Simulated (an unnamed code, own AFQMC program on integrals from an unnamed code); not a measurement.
**BH (triplet): quantum Monte Carlo beside coupled cluster at distance B1–H2 = 2.683 Å, cc-pVTZ**

Aim: compute BH (triplet) with auxiliary-field quantum Monte Carlo on the same integrals as coupled cluster, and set the energies side by side.

The runs use the unnamed code, Gaussian basis, and an in-house AFQMC program on its integrals; all values are calculated; cc-pVTZ, frozen cores.

To be run: Full CI; PBE (unrestricted); r2SCAN (unrestricted); PBE0 (unrestricted); B3LYP (unrestricted); wB97M-V (unrestricted); B2PLYP (unrestricted); CCSD(T) on UHF; Full CI; Full CI (quintet); CCSDT(Q) on UHF; Phaseless AFQMC, CISD trial on UHF; Phaseless AFQMC, single-determinant trial on UHF.

1 further run of the same task is left out (it didn't finish).

## Step 1: The system

The geometry derives from a PBE0/def2-TZVP stationary point (not a proven minimum). One bond is set to the value named and the two fragments are kept rigid.

2 atoms, charge 0, spin multiplicity 3.

Atoms are counted from 1 here; the program's logs count them from 0.

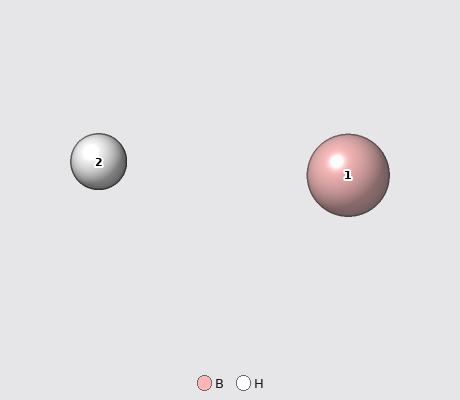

The structure; boron pink, hydrogen white; atoms are numbered from 1 in the order of the file.

## Step 2: Full CI

The input, in.yaml:

```yaml
crystal:
  periodic: [false, false, false]
  atoms:
    - {symbol: B, position_ang: [0.000000, 0.000000, 0.000000]}
    - {symbol: H, position_ang: [0.000000, 0.000000, 2.683000]}
basis:
  gaussian: {orbitals: cc-pVTZ}
magnetization: {spin_polarized: false, initial_magnetization: 2}
correlation: {method: fci, electrons: outside_noble_gas}
```

The run is started by

```
dft run in.yaml --threads 1 --pin off --events-out ev --progress --plain --max-ram 1382MiB
```

Log:

```text
Functional definition: HF
  name "HF"
  cite "Fock, Z. Phys. 61, 126 (1930) doi:10.1007/BF01340294"
  parent pbe
  exchange = exact_x
  correlation = 0
448 factors; integrals over basis functions are off by at most 1.6e-7 eV
mean field evaluation 1: about -680.0904 eV, gradient 6.1e0 eV
mean field evaluation 2: about -680.0927 eV, gradient 6.1e0 eV
mean field evaluation 4: about -681.0264 eV, gradient 6.3e-1 eV
mean field evaluation 8: about -681.0267 eV, gradient 2.0e-4 eV
mean field evaluation 16: about -681.0244 eV, gradient 6.1e-1 eV
mean field evaluation 32: about -679.9964 eV, gradient 8.1e0 eV
mean field evaluation 64: about -680.7778 eV, gradient 3.3e-3 eV
mean field -681.02671373 eV, -25.0272701131 hartree, gradient 2.5e-6 eV, S^2 2.000000; 9 other end points of the search recorded, 0 dependent functions left out
mean field evaluation 96: about -681.1394 eV, gradient 2.6e-1 eV
mean field evaluation 128: about -681.1491 eV, gradient 4.3e-3 eV
determinant -681.02671373 eV, -25.0272701131 hartree, with singles and doubles -682.98960527 eV, -25.0994050466 hartree
determinant -680.77121464 eV, -25.0178806948 hartree, with singles and doubles -682.73684527 eV, -25.0901162880 hartree
determinant -681.02671373 eV, -25.0272701131 hartree, with singles and doubles -682.93098905 eV, -25.0972509403 hartree
determinant -680.77121464 eV, -25.0178806948 hartree, with singles and doubles -682.67639256 eV, -25.0878946918 hartree
1 core orbitals not correlated: weight in the atoms' cores, before any rotation towards them, 1.000 or more for the frozen orbitals, at most 0.000 for the correlated occupied ones
reference -681.02671373 eV, -25.0272701131 hartree; 3, 1 occupied and 40, 42 virtual orbitals, 448 factors
state -682.98590516 eV, -25.0992690701 hartree
Total energy: -682.98590516 eV, -25.0992690701 hartree
```

It took 2.2 s on 1 thread of Arm Neoverse V1, shared host.

From the report: 203,780 determinants, symmetry B1.

## Step 3: PBE (unrestricted)

The input, in.yaml:

```yaml
crystal:
  periodic: [false, false, false]
  atoms:
    - {symbol: B, position_ang: [0.000000, 0.000000, 0.000000]}
    - {symbol: H, position_ang: [0.000000, 0.000000, 2.683000]}
basis:
  gaussian: {orbitals: cc-pVTZ}
magnetization: {spin_polarized: true, initial_magnetization: 2}
hamiltonian: {xc: {name: PBE}}
output: {orbitals: {seedname: orbitals}}
```

The command is unchanged.

Log:

```text
Functional definition: PBE
  name "PBE"
  cite "Perdew, Burke & Ernzerhof, Phys. Rev. Lett. 77, 3865 (1996) doi:10.1103/PhysRevLett.77.3865"
  parent pbe
  parameter kappa = 0.804
  parameter beta = 0.06672455060314922
  exchange = pbe_x(kappa = kappa, mu = beta*pi^2/3)
  correlation = pbe_c(beta = beta)
272 factors; their error is unknown
mean field evaluation 1: about -683.1294 eV, gradient 4.0e0 eV
mean field evaluation 2: about -683.2816 eV, gradient 2.4e0 eV
mean field evaluation 4: about -683.3504 eV, gradient 3.2e-1 eV
mean field evaluation 8: about -683.3476 eV, gradient 5.0e-3 eV
mean field evaluation 16: about -683.3476 eV, gradient 1.1e-5 eV
mean field evaluation 32: about -683.0629 eV, gradient 4.5e-1 eV
mean field -683.34759257 eV, -25.1125608375 hartree, gradient 1.1e-5 eV, S^2 2.006820; 6 other end points of the search recorded, 0 dependent functions left out
reference -683.34762354 eV, -25.1125619755 hartree; 4, 2 occupied and 40, 42 virtual orbitals, 272 factors
Total energy: -683.34762354 eV, -25.1125619755 hartree
```

Run time: 0.87 s. Hardware: 1 thread of Arm Neoverse V1, shared host.

From the report: ⟨S²⟩ of the determinant 2.007 (pure triplet: 2.00).

## Step 4: r2SCAN (unrestricted)

in.yaml, as its differences from that of step 3:

```diff
@@ -8,3 +8,2 @@
 magnetization: {spin_polarized: true, initial_magnetization: 2}
-hamiltonian: {xc: {name: PBE}}
-output: {orbitals: {seedname: orbitals}}
+hamiltonian: {xc: {name: r2SCAN}}
```

Same command.

Log (excerpt; [...] marks lines left out):

```text
Functional definition: r2SCAN
  name "r2SCAN"
  cite "Furness, Kaplan, Ning, Perdew & Sun, J. Phys. Chem. Lett. 11, 8208 (2020) doi:10.1021/acs.jpclett.0c02405"
  cite "Furness, Kaplan, Ning, Perdew & Sun, J. Phys. Chem. Lett. 11, 9248 (2020) doi:10.1021/acs.jpclett.0c03077"
  parent r2scan
[...]
272 factors; their error is unknown
[...]
mean field -684.12261721 eV, -25.1410424674 hartree, gradient 1.3e-5 eV, S^2 2.023210; 7 other end points of the search recorded, 0 dependent functions left out
reference -684.12262905 eV, -25.1410429027 hartree; 4, 2 occupied and 40, 42 virtual orbitals, 272 factors
Total energy: -684.12262905 eV, -25.1410429027 hartree
```

It took 2.5 s on 1 thread of Arm Neoverse V1, shared host.

From the report: ⟨S²⟩ of the determinant 2.023 (pure triplet: 2.00).

## Step 5: PBE0 (unrestricted)

in.yaml, as its differences from that of step 4:

```diff
@@ -8,2 +8,3 @@
 magnetization: {spin_polarized: true, initial_magnetization: 2}
-hamiltonian: {xc: {name: r2SCAN}}
+hamiltonian: {xc: {name: PBE0}}
+output: {orbitals: {seedname: orbitals}}
```

Same command.

Log:

```text
Functional definition: PBE0
  name "PBE0"
  cite "Adamo & Barone, J. Chem. Phys. 110, 6158 (1999) doi:10.1063/1.478522"
  cite "Perdew, Burke & Ernzerhof, Phys. Rev. Lett. 77, 3865 (1996) doi:10.1103/PhysRevLett.77.3865"
  parent pbe
  parameter a = 0.25
  parameter kappa = 0.804
  parameter beta = 0.06672455060314922
  exchange = (1 - a)*pbe_x(kappa = kappa, mu = beta*pi^2/3) + a*exact_x
  correlation = pbe_c(beta = beta)
272 factors; their error is unknown
mean field evaluation 1: about -683.3661 eV, gradient 3.6e0 eV
mean field evaluation 2: about -683.5660 eV, gradient 1.0e0 eV
mean field evaluation 4: about -683.5858 eV, gradient 6.6e-2 eV
mean field evaluation 8: about -683.5848 eV, gradient 1.0e-2 eV
mean field evaluation 16: about -683.5848 eV, gradient 1.6e-5 eV
mean field -683.58482763 eV, -25.1212790651 hartree, gradient 1.6e-5 eV, S^2 2.008391; 1 other end points of the search recorded, 0 dependent functions left out
reference -683.58485081 eV, -25.1212799169 hartree; 4, 2 occupied and 40, 42 virtual orbitals, 272 factors
Total energy: -683.58485081 eV, -25.1212799169 hartree
```

It took 0.6 s on 1 thread of Arm Neoverse V1, shared host.

From the report: ⟨S²⟩ of the determinant 2.008 (pure triplet: 2.00).

## Step 6: B3LYP (unrestricted)

in.yaml, as its differences from that of step 5:

```diff
@@ -8,3 +8,2 @@
 magnetization: {spin_polarized: true, initial_magnetization: 2}
-hamiltonian: {xc: {name: PBE0}}
-output: {orbitals: {seedname: orbitals}}
+hamiltonian: {xc: {name: B3LYP}}
```

The command is unchanged.

Log (excerpt; [...] marks lines left out):

```text
Functional definition: B3LYP
  name "B3LYP"
  cite "Stephens, Devlin, Chabalowski & Frisch, J. Phys. Chem. 98, 11623 (1994) doi:10.1021/j100096a001"
  cite "Becke, Phys. Rev. A 38, 3098 (1988) doi:10.1103/PhysRevA.38.3098"
  cite "Lee, Yang & Parr, Phys. Rev. B 37, 785 (1988) doi:10.1103/PhysRevB.37.785"
  cite "Vosko, Wilk & Nusair, Can. J. Phys. 58, 1200 (1980) doi:10.1139/p80-159"
[...]
272 factors; their error is unknown
[...]
mean field -684.86103404 eV, -25.1681787853 hartree, gradient 9.5e-6 eV, S^2 2.007255; 1 other end points of the search recorded, 0 dependent functions left out
reference -684.86120897 eV, -25.1681852139 hartree; 4, 2 occupied and 40, 42 virtual orbitals, 272 factors
Total energy: -684.86120897 eV, -25.1681852139 hartree
```

It took 0.57 s on 1 thread of Arm Neoverse V1, shared host.

From the report: ⟨S²⟩ of the determinant 2.007 (pure triplet: 2.00).

## Step 7: wB97M-V (unrestricted)

in.yaml, as its differences from that of step 6:

```diff
@@ -8,2 +8,3 @@
 magnetization: {spin_polarized: true, initial_magnetization: 2}
-hamiltonian: {xc: {name: B3LYP}}
+hamiltonian: {xc: {name: wB97M-V}}
+output: {orbitals: {seedname: orbitals}}
```

The command is unchanged.

Log (excerpt; [...] marks lines left out):

```text
Functional definition: wB97M-V
  name "wB97M-V"
  cite "Mardirossian & Head-Gordon, J. Chem. Phys. 144, 214110 (2016) doi:10.1063/1.4952647"
  cite "Becke, J. Chem. Phys. 107, 8554 (1997) doi:10.1063/1.475007"
  cite "Vydrov & Van Voorhis, J. Chem. Phys. 133, 244103 (2010) doi:10.1063/1.3521275"
  # Of w^i u^j: cxij and so on, Table III.
[...]
  gx(w, u) = 1 - cx + cx01*u + cx10*w
  gss(w, u) = css00 + css04*u^4 + css10*w + css20*w^2 + css43*w^4*u^3
  gos(w, u) = cos00 + cos10*w + (cos20 + cos21*u)*w^2 + (cos60 + cos61*u)*w^6
[...]
      + integral(e_c_pw_mod_opposite_spin*gos(b97_w_opposite, b97_u_opposite)) + vv10(b, c)
272 factors; their error is unknown
60 factors; integrals over basis functions are off by at most 1.6e-4 eV
[...]
mean field -684.20644020 eV, -25.1441229056 hartree, gradient 5.7e-6 eV, S^2 2.002171; 1 other end points of the search recorded, 0 dependent functions left out
reference -684.20647184 eV, -25.1441240682 hartree; 4, 2 occupied and 40, 42 virtual orbitals, 272 factors
Total energy: -684.20647184 eV, -25.1441240682 hartree
```

It took 2.4 s on 1 thread of Arm Neoverse V1, shared host.

From the report: ⟨S²⟩ of the determinant 2.002 (pure triplet: 2.00).

## Step 8: B2PLYP (unrestricted)

in.yaml, as its differences from that of step 7:

```diff
@@ -8,3 +8,3 @@
 magnetization: {spin_polarized: true, initial_magnetization: 2}
-hamiltonian: {xc: {name: wB97M-V}}
-output: {orbitals: {seedname: orbitals}}
+hamiltonian: {xc: {name: B2PLYP}}
+correlation: {electrons: outside_noble_gas}
```

The command is unchanged.

Log (excerpt; [...] marks lines left out):

```text
Functional definition: B2PLYP
  name "B2PLYP"
  cite "Grimme, J. Chem. Phys. 124, 034108 (2006) doi:10.1063/1.2148954"
  cite "Becke, Phys. Rev. A 38, 3098 (1988) doi:10.1103/PhysRevA.38.3098"
  cite "Lee, Yang & Parr, Phys. Rev. B 37, 785 (1988) doi:10.1103/PhysRevB.37.785"
[...]
244 factors; integrals over basis functions are off by at most 1.5e-3 eV
[...]
mean field -683.53467864 eV, -25.1194361236 hartree, gradient 2.0e-6 eV, S^2 2.011065; 2 other end points of the search recorded, 0 dependent functions left out
1 core orbitals not correlated: weight in the atoms' cores, before any rotation towards them, 1.000 or more for the frozen orbitals, at most 0.000 for the correlated occupied ones
reference -683.53478917 eV, -25.1194401854 hartree; 3, 1 occupied and 40, 42 virtual orbitals, 244 factors
second order -1.60927280 eV of doubles, -0.00000000 eV of singles
Total energy: -683.96929282 eV, -25.1354079002 hartree
```

It took 0.54 s on 1 thread of Arm Neoverse V1, shared host.

From the report: ⟨S²⟩ of the determinant 2.011 (pure triplet: 2.00).

## Step 9: CCSD(T) on UHF

in.yaml, as its differences from that of step 8:

```diff
@@ -8,3 +8,2 @@
 magnetization: {spin_polarized: true, initial_magnetization: 2}
-hamiltonian: {xc: {name: B2PLYP}}
-correlation: {electrons: outside_noble_gas}
+correlation: {method: ccsd_t, electrons: outside_noble_gas, hamiltonian_folder: ham}
```

Same command.

Log (excerpt; [...] marks lines left out):

```text
Functional definition: HF
  name "HF"
  cite "Fock, Z. Phys. 61, 126 (1930) doi:10.1007/BF01340294"
  parent pbe
[...]
244 factors; integrals over basis functions are off by at most 1.5e-3 eV
[...]
mean field -681.14286440 eV, -25.0315385716 hartree, gradient 1.0e-6 eV, S^2 2.024314; 16 other end points of the search recorded, 0 dependent functions left out
determinant -681.14286440 eV, -25.0315385716 hartree, with singles and doubles -682.98689426 eV, -25.0993054191 hartree
determinant -680.88207154 eV, -25.0219546105 hartree, with singles and doubles -682.73683162 eV, -25.0901157865 hartree
determinant -679.07821003 eV, -24.9556639229 hartree, with singles and doubles -679.56332807 eV, -24.9734916821 hartree
determinant -678.99431070 eV, -24.9525806795 hartree, with singles and doubles -679.47572448 eV, -24.9702723096 hartree
determinant -677.89925380 eV, -24.9123380805 hartree, with singles and doubles -681.20878403 eV, -25.0339610731 hartree
determinant -681.14286440 eV, -25.0315385716 hartree, with singles and doubles -682.93446020 eV, -25.0973785029 hartree
determinant -680.88207154 eV, -25.0219546105 hartree, with singles and doubles -682.68064155 eV, -25.0880508394 hartree
1 core orbitals not correlated: weight in the atoms' cores, before any rotation towards them, 1.000 or more for the frozen orbitals, at most 0.000 for the correlated occupied ones
reference -681.14286440 eV, -25.0315385716 hartree; 3, 1 occupied and 40, 42 virtual orbitals, 244 factors
second order -1.21657975 eV of doubles, -0.00000000 eV of singles
cycle   1  -1.79159537 eV  change    4.3e-7 eV  update   1.8e-6
perturbative correction -0.03933291 eV, -0.0014454576 hartree
Total energy: -682.97379268 eV, -25.0988239447 hartree
```

It took 1.5 s on 1 thread of Arm Neoverse V1, shared host.

From the report: ⟨S²⟩ of the determinant 2.024 (pure triplet: 2.00); correlation -1.8309 eV; T1 0.021; largest double amplitude 0.10.

This run also writes the integrals to the folder ham.

## Step 10: Full CI

The input, in.yaml:

```yaml
hamiltonian:
  integrals:
    folder: ../ham
correlation: {method: fci}
```

Launched as before.

Log:

```text
Functional definition: HF
  name "HF"
  cite "Fock, Z. Phys. 61, 126 (1930) doi:10.1007/BF01340294"
  parent pbe
  exchange = exact_x
  correlation = 0
reference -681.14286440 eV, -25.0315385716 hartree; 3, 1 occupied and 40, 42 virtual orbitals, 244 factors
state -682.98660371 eV, -25.0992947414 hartree
Total energy: -682.98660371 eV, -25.0992947414 hartree
```

Run time: 27 s. Hardware: 1 thread of Arm Neoverse V1, shared host.

From the report: 132,710 determinants.

## Step 11: Full CI (quintet)

The input, in.yaml:

```yaml
crystal:
  periodic: [false, false, false]
  atoms:
    - {symbol: B, position_ang: [0.000000, 0.000000, 0.000000]}
    - {symbol: H, position_ang: [0.000000, 0.000000, 2.683000]}
basis:
  gaussian: {orbitals: cc-pVTZ}
magnetization: {spin_polarized: false, initial_magnetization: 4}
correlation: {method: fci, electrons: outside_noble_gas}
```

The command is unchanged.

Log (excerpt; [...] marks lines left out):

```text
Functional definition: HF
  name "HF"
  cite "Fock, Z. Phys. 61, 126 (1930) doi:10.1007/BF01340294"
  parent pbe
[...]
448 factors; integrals over basis functions are off by at most 1.6e-7 eV
[...]
mean field -678.94040697 eV, -24.9505997537 hartree, gradient 3.5e-6 eV, S^2 6.000000; 7 other end points of the search recorded, 0 dependent functions left out
[...]
determinant -678.94040697 eV, -24.9505997537 hartree, with singles and doubles -679.39365897 eV, -24.9672564575 hartree
determinant -678.70145826 eV, -24.9418185505 hartree, with singles and doubles -679.14350113 eV, -24.9580633266 hartree
determinant -678.94040697 eV, -24.9505997537 hartree, with singles and doubles -679.40664979 eV, -24.9677338615 hartree
determinant -678.70145826 eV, -24.9418185505 hartree, with singles and doubles -679.15653004 eV, -24.9585421300 hartree
1 core orbitals not correlated: weight in the atoms' cores, before any rotation towards them, 1.000 or more for the frozen orbitals, at most 0.000 for the correlated occupied ones
reference -678.94040697 eV, -24.9505997537 hartree; 4, 0 occupied and 39, 43 virtual orbitals, 448 factors
state -679.41137395 eV, -24.9679074711 hartree
Total energy: -679.41137395 eV, -24.9679074711 hartree
```

Run time: 2.9 s. Hardware: 1 thread of Arm Neoverse V1, shared host.

From the report: 30,892 determinants, symmetry A2.

## Step 12: CCSDT(Q) on UHF

The input, in.yaml:

```yaml
crystal:
  periodic: [false, false, false]
  atoms:
    - {symbol: B, position_ang: [0.000000, 0.000000, 0.000000]}
    - {symbol: H, position_ang: [0.000000, 0.000000, 2.683000]}
basis:
  gaussian: {orbitals: cc-pVTZ}
magnetization: {spin_polarized: true, initial_magnetization: 2}
correlation: {method: ccsdt_q, electrons: outside_noble_gas}
```

Same command.

Log:

```text
Functional definition: HF
  name "HF"
  cite "Fock, Z. Phys. 61, 126 (1930) doi:10.1007/BF01340294"
  parent pbe
  exchange = exact_x
  correlation = 0
448 factors; integrals over basis functions are off by at most 1.6e-7 eV
mean field evaluation 1: about -680.4082 eV, gradient 6.0e0 eV
mean field evaluation 2: about -680.4098 eV, gradient 6.0e0 eV
mean field evaluation 4: about -681.1406 eV, gradient 2.7e-1 eV
mean field evaluation 8: about -681.1429 eV, gradient 1.6e-2 eV
mean field evaluation 16: about -681.1394 eV, gradient 2.7e-1 eV
mean field evaluation 32: about -679.9617 eV, gradient 7.9e0 eV
mean field evaluation 64: about -681.1198 eV, gradient 1.4e0 eV
mean field evaluation 96: about -680.8821 eV, gradient 5.6e-2 eV
mean field evaluation 128: about -676.7276 eV, gradient 1.0e1 eV
mean field evaluation 160: about -680.8799 eV, gradient 3.2e-1 eV
mean field evaluation 192: about -679.0719 eV, gradient 3.9e-1 eV
mean field evaluation 224: about -678.9942 eV, gradient 4.6e-1 eV
mean field -681.14288291 eV, -25.0315392516 hartree, gradient 1.2e-6 eV, S^2 2.024313; 16 other end points of the search recorded, 0 dependent functions left out
determinant -681.14288291 eV, -25.0315392516 hartree, with singles and doubles -682.98692290 eV, -25.0993064716 hartree
determinant -680.88208595 eV, -25.0219551403 hartree, with singles and doubles -682.73685264 eV, -25.0901165587 hartree
determinant -679.07821657 eV, -24.9556641634 hartree, with singles and doubles -679.56333020 eV, -24.9734917602 hartree
determinant -678.99431740 eV, -24.9525809256 hartree, with singles and doubles -679.47572463 eV, -24.9702723151 hartree
determinant -677.89925325 eV, -24.9123380604 hartree, with singles and doubles -681.20881054 eV, -25.0339620476 hartree
determinant -681.14288291 eV, -25.0315392516 hartree, with singles and doubles -682.93448455 eV, -25.0973793977 hartree
determinant -680.88208595 eV, -25.0219551403 hartree, with singles and doubles -682.68065765 eV, -25.0880514312 hartree
1 core orbitals not correlated: weight in the atoms' cores, before any rotation towards them, 1.000 or more for the frozen orbitals, at most 0.000 for the correlated occupied ones
reference -681.14288291 eV, -25.0315392516 hartree; 3, 1 occupied and 40, 42 virtual orbitals, 448 factors
second order -1.21659061 eV of doubles, -0.00000000 eV of singles
cycle   1  -1.53763501 eV  change   -3.2e-1 eV  update   6.2e-2
cycle   2  -1.81866655 eV  change   -2.8e-1 eV  update   3.4e-2
cycle   3  -1.83519015 eV  change   -1.7e-2 eV  update   9.1e-3
cycle   4  -1.84369609 eV  change   -8.5e-3 eV  update   4.2e-3
cycle   5  -1.84287998 eV  change    8.2e-4 eV  update   2.5e-3
cycle   6  -1.84176856 eV  change    1.1e-3 eV  update   1.4e-3
cycle   7  -1.84359041 eV  change   -1.8e-3 eV  update   9.4e-4
cycle   8  -1.84396526 eV  change   -3.7e-4 eV  update   6.2e-4
cycle   9  -1.84312511 eV  change    8.4e-4 eV  update   3.0e-4
cycle  10  -1.84359506 eV  change   -4.7e-4 eV  update   1.7e-4
cycle  11  -1.84359502 eV  change    3.9e-8 eV  update   1.2e-4
cycle  12  -1.84359302 eV  change    2.0e-6 eV  update   7.9e-5
cycle  13  -1.84355204 eV  change    4.1e-5 eV  update   6.3e-5
cycle  14  -1.84355446 eV  change   -2.4e-6 eV  update   1.8e-5
cycle  15  -1.84355886 eV  change   -4.4e-6 eV  update   7.3e-6
cycle  16  -1.84355931 eV  change   -4.5e-7 eV  update   1.8e-6
cycle  17  -1.84355843 eV  change    8.7e-7 eV  update   7.9e-7
cycle  18  -1.84355821 eV  change    2.3e-7 eV  update   4.2e-7
perturbative correction -0.00014360 eV, -0.0000052773 hartree
Total energy: -682.98658472 eV, -25.0992940434 hartree
```

Wall time 7.5 s (1 thread of Arm Neoverse V1, shared host).

From the report: ⟨S²⟩ of the determinant 2.024 (pure triplet: 2.00); correlation -1.8437 eV; T1 0.022; largest double amplitude 0.10.

(Part 1 of 2 ends here.)
